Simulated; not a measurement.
# A sum rule for NaScSe₂

NaScSe₂ (space group R3̄m, No. 166), a = 3.919 Å and c = 20.708 Å. The program computed the response with PBEsol, from independent transitions between the bands, on a mesh of 8 × 8 × 8 k-points, with Gaussian lines of 0.17 eV full width. The field points along the optic axis.

By the Kramers–Kronig relation, ε₂ at all energies fixes ε₁ at zero, which with the ions held still is ε∞.

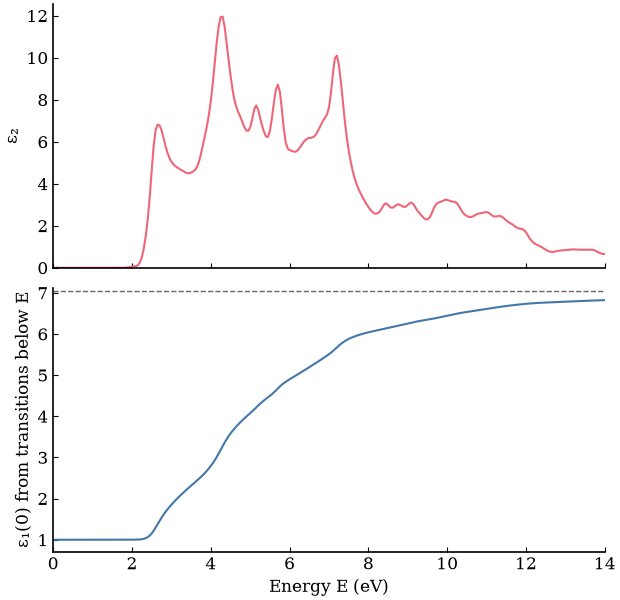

The lower curve adds up the transitions by ε₁(0) = 1 + (2/π) ∫ ε₂(E)/E dE, from zero to the energy on the axis. The dashed line marks where the run's own curve of ε₁ starts, 7.05. Half of what exceeds 1 is reached at 4.9 eV; transitions above 8 eV add 1.01. The integral ends at 6.82, so a small part comes from transitions beyond the plot. Weighted with E instead of 1/E, the same integral counts electrons: up to 14 eV it comes to 13.6 electrons for each NaScSe₂.

Local fields, left out here, as a rule lower ε∞. Excitons are missing, so measured absorption is stronger near its onset. Since PBEsol tends to underestimate gaps, a measured ε∞ is probably lower.

Cost of the run (SCF and optical response, PBEsol, NaScSe2, 4 atoms, k-mesh 7×7×7, cutoff 420 eV, dense mesh 8×8×8): 1.9 min of wall time on 4 threads of Intel Xeon at 2.50GHz (Skylake/Cascade Lake), shared host.
